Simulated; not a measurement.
# F on the O site in Mg₂P₂O₇: how the atoms around it move

F on the O site in Mg₂P₂O₇, a crystal with space group C2/m: charge state +1, in a supercell of 88 atoms. The atoms were relaxed with PBEsol.

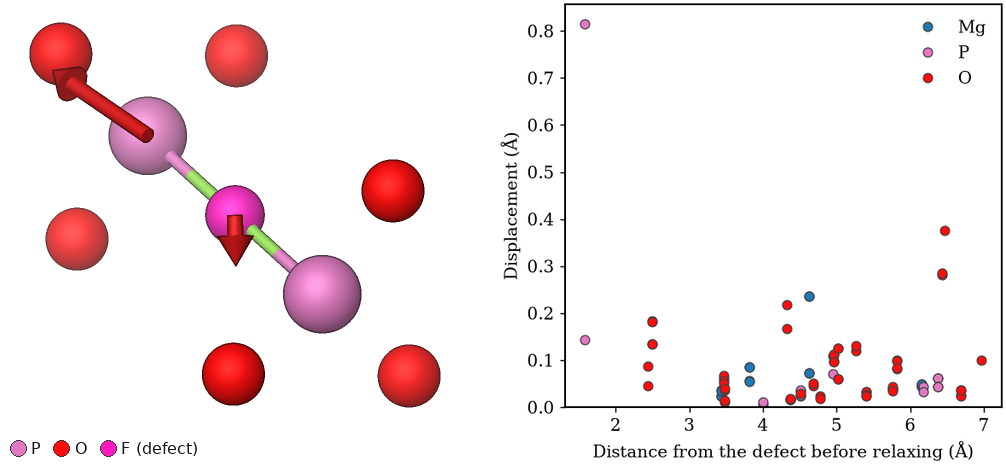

Left: the surroundings of the defect before relaxing, with arrows 2 times as long as the displacements. Right: how far each other atom moves.

The nearest neighbours of the F atom are two P. Their distance from it grows from 1.58 to 2.06 Å on average. They don't all do so alike: afterwards they lie between 1.57 and 2.55 Å away. Four O from farther out come as near as that, 2.43–2.51 Å away. F itself leaves the site's centre by 0.28 Å. The largest displacement of another atom is 0.82 Å; beyond 4.5 Å, half the shortest distance between a defect and its periodic image, no atom moves by more than 0.38 Å.

Run time: 3.1 min on 4 threads of Intel Xeon Platinum 8375C at 2.90GHz (Ice Lake), shared host (relaxation of atoms, PBEsol, Mg16P16O55F, 88 atoms, charge +1, k-mesh 1×1×1, cutoff 420 eV).
